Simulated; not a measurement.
**CH6ClFGe: geometry relaxation**

- system: CH6ClFGe
- method: RKS PBE0-D4/def2-SVP

The input holds or restrains some coordinates. Figures and captions count atoms from 1; the log counts them from 0 in places.

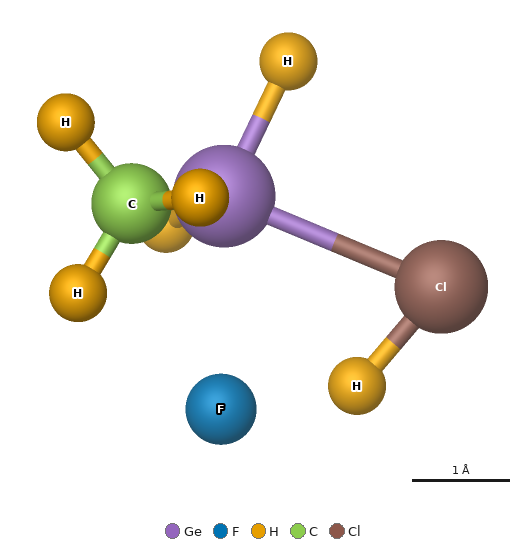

Fig. 1: The input geometry (ball-and-stick view, seen at a tilt). Sticks mark near contacts.

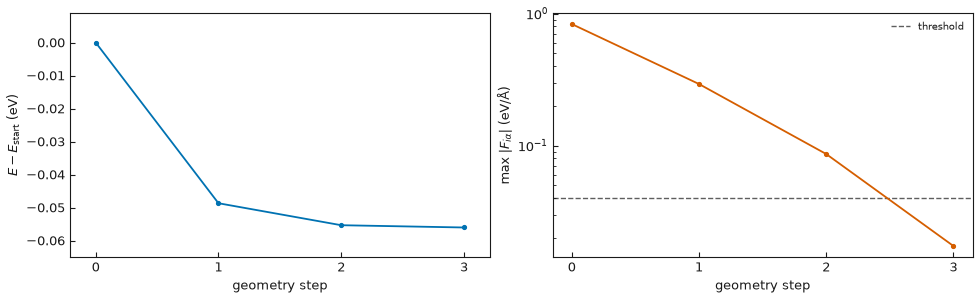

Fig. 2: Progress of the restrained relaxation, step by step (the first geometry is step 0 here and step 1 in the log).

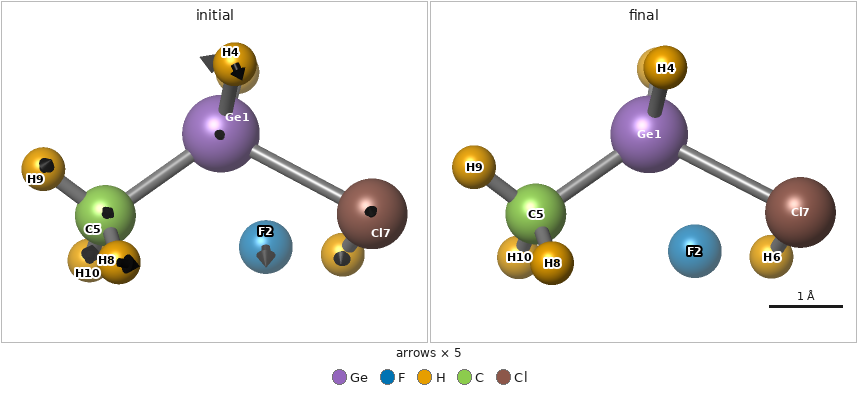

Fig. 3: Before (left) and after (right) the restrained relaxation, at one scale (ball-and-stick view, seen at a tilt). The black arrows give the displacements, magnified 5 times. The largest move after the best rigid fit is that of H3, 0.12 Å. By element the largest moves are H 0.12 Å, F 0.07 Å, C 0.04 Å, Cl 0.03 Å, Ge 0.02 Å. Distances before and after: Ge1–C5 1.973 → 1.931 Å, Ge1–H3 1.509 → 1.533 Å, C5–H8 1.087 → 1.100 Å, C5–H10 1.084 → 1.096 Å. Among the angles that change: H3–Ge1–Cl7 110.6° → 115.0°, H4–Ge1–Cl7 87.4° → 84.4°, H3–Ge1–C5 125.6° → 122.9°. After 3 geometry steps the energy has fallen by 0.056 eV. The largest force component goes from 0.83 to 0.017 eV/Å. (Atoms are counted from 1 in the order of the input.)

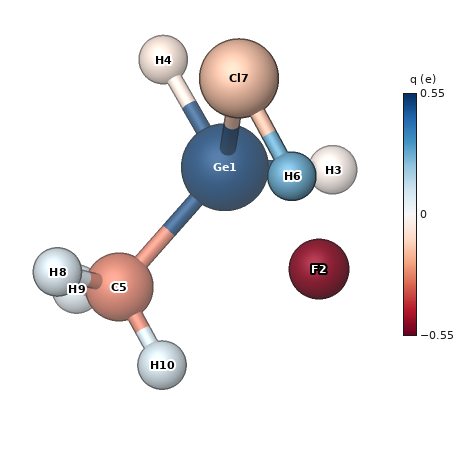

Fig. 4: Mulliken charges, as the colour of each atom (ball-and-stick view, seen at a tilt; atoms are numbered from 1 in the order of the input; Mulliken charges depend strongly on the basis). By element: Ge +0.52, F −0.49, H −0.08 to +0.27, C −0.29 and Cl −0.15 e.

The input and output of the run follow.

### Input
```yaml
crystal:
  periodic: [false, false, false]
  atoms:
    - {symbol: Ge, position_ang: [-0.520500, 0.434600, -0.428600]}
    - {symbol: F, position_ang: [1.668700, 0.513100, -0.704400]}
    - {symbol: H, position_ang: [-0.445300, 0.787100, -1.893700]}
    - {symbol: H, position_ang: [-1.896400, 0.956200, 0.062700]}
    - {symbol: C, position_ang: [-0.236000, -1.361800, 0.336800]}
    - {symbol: H, position_ang: [1.488100, 1.569600, 0.245700]}
    - {symbol: Cl, position_ang: [0.505800, 2.187900, 0.930400]}
    - {symbol: H, position_ang: [-0.158100, -1.293500, 1.418400]}
    - {symbol: H, position_ang: [-1.081300, -1.996600, 0.090400]}
    - {symbol: H, position_ang: [0.675200, -1.796700, -0.057500]}
basis:
  gaussian: {orbitals: def2-SVP}
hamiltonian: {xc: pbe0, dispersion: d4}
relax: {f_tol: 0.04, max_steps: 150, escape_saddle: false, constraints: [{distance: [0, 6]}, {distance: [1, 5]}, {distance: [0, 1]}, {distance: [5, 6]}]}
```

Launch command:
```bash
dft run in.yaml --threads 8 --pin off --events-out ev --progress --plain --max-ram 19148MiB
```

### Output
```
Functional definition: PBE0
  name "PBE0"
  cite "Adamo & Barone, J. Chem. Phys. 110, 6158 (1999) doi:10.1063/1.478522"
  cite "Perdew, Burke & Ernzerhof, Phys. Rev. Lett. 77, 3865 (1996) doi:10.1103/PhysRevLett.77.3865"
  parent pbe
  parameter a = 0.25
  parameter kappa = 0.804
  parameter beta = 0.06672455060314922
  exchange = (1 - a)*pbe_x(kappa = kappa, mu = beta*pi^2/3) + a*exact_x
  correlation = pbe_c(beta = beta)
1141 factors; integrals over basis functions are off by at most 3.7e-4 eV
mean field evaluation 1: about -72857.2031 eV, gradient 5.4e1 eV
mean field evaluation 2: about -72847.4975 eV, gradient 9.1e1 eV
mean field evaluation 4: about -72863.0448 eV, gradient 3.5e0 eV
mean field evaluation 8: about -72863.0855 eV, gradient 1.5e-1 eV
mean field evaluation 16: about -72863.0855 eV, gradient 7.7e-5 eV
mean field -72863.08551567 eV, -2677.6690043277 hartree, gradient 7.7e-5 eV, S^2 0.000000; 0 other end points of the search recorded, 0 dependent functions left out
the calculation of the forces begins
reference -72863.08554119 eV, -2677.6690052654 hartree; 35, 35 occupied and 73, 73 virtual orbitals, 1141 factors
relax step   1: F+E_penalty+E_count = -72863.24945138 eV  Δ(F+E_penalty+E_count) = +0.000e0 eV  max|allowed force component| = 8.325e-1 eV/Å  Δτ_max = 0.0000 Å  (25 SCF iters, accepted)
  distance Ge 0 - Cl 6 held at 2.444225 Å   reaction = -4.6324e-1 eV/Å
  distance F 1 - H 5 held at 1.432305 Å   reaction = +1.3071e0 eV/Å
  distance Ge 0 - F 1 held at 2.207900 Å   reaction = +8.8327e-1 eV/Å
  distance H 5 - Cl 6 held at 1.347599 Å   reaction = -1.4642e0 eV/Å
these checks for a lower state are left out or cut short: starts, cluster_reference, orbital_swaps, neighbouring_geometries, increment
1141 factors; integrals over basis functions are off by at most 4.0e-4 eV
mean field -72863.13306709 eV, -2677.6707518100 hartree, gradient 2.4e-5 eV, S^2 0.000000; 0 other end points of the search recorded, 0 dependent functions left out
the calculation of the forces begins
reference -72863.13309277 eV, -2677.6707527537 hartree; 35, 35 occupied and 73, 73 virtual orbitals, 1141 factors
relax step   2: F+E_penalty+E_count = -72863.29814288 eV  Δ(F+E_penalty+E_count) = -4.869e-2 eV  max|allowed force component| = 2.926e-1 eV/Å  Δτ_max = 0.1358 Å  (28 SCF iters, accepted)
  distance Ge 0 - Cl 6 held at 2.444225 Å   reaction = -5.7288e-1 eV/Å
  distance F 1 - H 5 held at 1.432305 Å   reaction = +1.2343e0 eV/Å
  distance Ge 0 - F 1 held at 2.207900 Å   reaction = +8.7086e-1 eV/Å
  distance H 5 - Cl 6 held at 1.347599 Å   reaction = -1.3319e0 eV/Å
these checks for a lower state are left out or cut short: starts, cluster_reference, orbital_swaps, neighbouring_geometries, increment
1141 factors; integrals over basis functions are off by at most 4.0e-4 eV
mean field -72863.14003321 eV, -2677.6710078104 hartree, gradient 1.5e-5 eV, S^2 0.000000; 0 other end points of the search recorded, 0 dependent functions left out
the calculation of the forces begins
reference -72863.14005892 eV, -2677.6710087553 hartree; 35, 35 occupied and 73, 73 virtual orbitals, 1141 factors
relax step   3: F+E_penalty+E_count = -72863.30480409 eV  Δ(F+E_penalty+E_count) = -6.661e-3 eV  max|allowed force component| = 8.629e-2 eV/Å  Δτ_max = 0.0295 Å  (30 SCF iters, accepted)
  distance Ge 0 - Cl 6 held at 2.444225 Å   reaction = -5.6922e-1 eV/Å
  distance F 1 - H 5 held at 1.432305 Å   reaction = +1.2492e0 eV/Å
  distance Ge 0 - F 1 held at 2.207900 Å   reaction = +8.8904e-1 eV/Å
  distance H 5 - Cl 6 held at 1.347599 Å   reaction = -1.3635e0 eV/Å
these checks for a lower state are left out or cut short: starts, cluster_reference, orbital_swaps, neighbouring_geometries, increment
1141 factors; integrals over basis functions are off by at most 4.0e-4 eV
mean field evaluation 32: about -72863.1396 eV, gradient 5.6e-1 eV
mean field -72863.14068069 eV, -2677.6710316048 hartree, gradient 8.1e-6 eV, S^2 0.000000; 0 other end points of the search recorded, 0 dependent functions left out
the calculation of the forces begins
reference -72863.14070640 eV, -2677.6710325496 hartree; 35, 35 occupied and 73, 73 virtual orbitals, 1141 factors
relax step   4: F+E_penalty+E_count = -72863.30549364 eV  Δ(F+E_penalty+E_count) = -6.896e-4 eV  max|allowed force component| = 1.735e-2 eV/Å  Δτ_max = 0.0128 Å  (24 SCF iters, accepted)
  distance Ge 0 - Cl 6 held at 2.444225 Å   reaction = -5.5568e-1 eV/Å
  distance F 1 - H 5 held at 1.432305 Å   reaction = +1.2471e0 eV/Å
  distance Ge 0 - F 1 held at 2.207900 Å   reaction = +9.0149e-1 eV/Å
  distance H 5 - Cl 6 held at 1.347599 Å   reaction = -1.3678e0 eV/Å
1141 factors; integrals over basis functions are off by at most 4.0e-4 eV
mean field -72863.14068069 eV, -2677.6710316048 hartree, gradient 8.1e-6 eV, S^2 0.000000; 1 other end points of the search recorded, 0 dependent functions left out
the calculation of the forces begins
reference -72863.14070640 eV, -2677.6710325496 hartree; 35, 35 occupied and 73, 73 virtual orbitals, 1141 factors
Total energy: -72863.30551935 eV, -2677.6770893139 hartree
Atom 0 at    -0.504745     0.421115    -0.439159 Å, force     0.676399    -0.363316    -0.401053 eV/Å
Atom 1 at     1.692405     0.501471    -0.641392 Å, force    -1.076157     0.886952     0.905950 eV/Å
Atom 2 at    -0.491603     0.696086    -1.946838 Å, force     0.000307    -0.006550     0.004965 eV/Å
Atom 3 at    -1.860235     0.964486     0.097323 Å, force     0.003842    -0.001000    -0.000430 eV/Å
Atom 4 at    -0.234453    -1.339326     0.307387 Å, force    -0.004027     0.017352    -0.007469 eV/Å
Atom 5 at     1.483171     1.560471     0.300010 Å, force     1.200621    -1.557269    -1.468666 eV/Å
Atom 6 at     0.475069     2.185661     0.939455 Å, force    -0.802700     1.038884     0.962837 eV/Å
Atom 7 at    -0.111839    -1.243813     1.396211 Å, force     0.005622    -0.012766    -0.005996 eV/Å
Atom 8 at    -1.118778    -1.964622     0.110473 Å, force     0.002194    -0.002208     0.008673 eV/Å
Atom 9 at     0.671208    -1.781629    -0.123271 Å, force    -0.006101    -0.000077     0.001189 eV/Å
Dipole moment:    -0.394726    -0.097547     0.174748 e Å
```

### Trajectory as extended XYZ (Å, eV, eV/Å), 4 frames, from step=1 to step=4
```
10
Properties=species:S:1:pos:R:3:forces:R:3 step=1 energy=-72863.24945
Ge   -0.5205    0.4346   -0.4286    0.9173  -0.8972   0.1229
F     1.6687    0.5131   -0.7044   -0.8744   0.8991   1.0734
H    -0.4453    0.7871   -1.8937   -0.1114  -0.0325  -0.4526
H    -1.8964    0.9562    0.0627   -0.0270   0.0426   0.1671
C    -0.2360   -1.3618    0.3368   -0.0805   0.8325  -0.4697
H     1.4881    1.5696    0.2457    1.1964  -1.6344  -1.5923
Cl    0.5058    2.1879    0.9304   -0.9436   0.9619   1.0091
H    -0.1581   -1.2935    1.4184   -0.0032   0.1241   0.4475
H    -1.0813   -1.9966    0.0904   -0.4941  -0.2589  -0.0916
H     0.6752   -1.7967   -0.0575    0.4206  -0.0371  -0.2138
10
Properties=species:S:1:pos:R:3:forces:R:3 step=2 energy=-72863.29814
Ge   -0.5026    0.4272   -0.4608    0.5881  -0.5724  -0.1051
F     1.6976    0.4871   -0.6349   -1.1396   0.9223   0.8277
H    -0.5160    0.6992   -1.9692    0.0509   0.0099   0.0237
H    -1.8482    0.9627    0.1197    0.0298  -0.0002  -0.1210
C    -0.2335   -1.3348    0.3092   -0.0034   0.2152  -0.2018
H     1.4801    1.5442    0.3067    1.2134  -1.5338  -1.4271
Cl    0.4729    2.1744    0.9428   -0.7437   1.0616   0.9300
H    -0.1270   -1.2237    1.3959    0.0121  -0.0073   0.0614
H    -1.1036   -1.9713    0.1009   -0.0832  -0.0399   0.0103
H     0.6804   -1.7649   -0.1100    0.0756  -0.0555   0.0019
10
Properties=species:S:1:pos:R:3:forces:R:3 step=3 energy=-72863.30480
Ge   -0.5045    0.4221   -0.4394    0.6406  -0.3936  -0.4057
F     1.6924    0.5008   -0.6455   -1.0786   0.8735   0.9239
H    -0.4964    0.6998   -1.9472    0.0034  -0.0067   0.0158
H    -1.8607    0.9625    0.1031    0.0275  -0.0024  -0.0109
C    -0.2351   -1.3411    0.3074    0.0079   0.0863  -0.0404
H     1.4855    1.5537    0.3031    1.1985  -1.5463  -1.4807
Cl    0.4785    2.1880    0.9353   -0.8019   1.0340   0.9614
H    -0.1226   -1.2370    1.3960    0.0089  -0.0418   0.0159
H    -1.1135   -1.9717    0.1031   -0.0109   0.0038   0.0140
H     0.6766   -1.7773   -0.1157    0.0047  -0.0069   0.0068
10
Properties=species:S:1:pos:R:3:forces:R:3 step=4 energy=-72863.30549
Ge   -0.5047    0.4211   -0.4392    0.6764  -0.3633  -0.4011
F     1.6924    0.5015   -0.6414   -1.0762   0.8870   0.9060
H    -0.4916    0.6961   -1.9468    0.0003  -0.0066   0.0050
H    -1.8602    0.9645    0.0973    0.0038  -0.0010  -0.0004
C    -0.2345   -1.3393    0.3074   -0.0040   0.0174  -0.0075
H     1.4832    1.5605    0.3000    1.2006  -1.5573  -1.4687
Cl    0.4751    2.1857    0.9395   -0.8027   1.0389   0.9628
H    -0.1118   -1.2438    1.3962    0.0056  -0.0128  -0.0060
H    -1.1188   -1.9646    0.1105    0.0022  -0.0022   0.0087
H     0.6712   -1.7816   -0.1233   -0.0061  -0.0001   0.0012
```

### Summary

| quantity | value |
| --- | --- |
| outcome | converged under the restraints of the input |
| total energy | −72863.3055 eV |
| mean-field energy | −72863.1407 eV |
| dispersion energy | −0.1648 eV |
| SCF solution under orbital rotations | stable |
| largest force (length of the vector) at the end, held atoms and coordinates included | 2.454 eV/Å |
| dipole moment | 2.13 D |
| hardware | 8 threads of Intel Xeon, 31 GiB of memory available, shared host |
| wall time | 3 s (CPU time 18 s) |
| peak memory | 0.29 GiB |
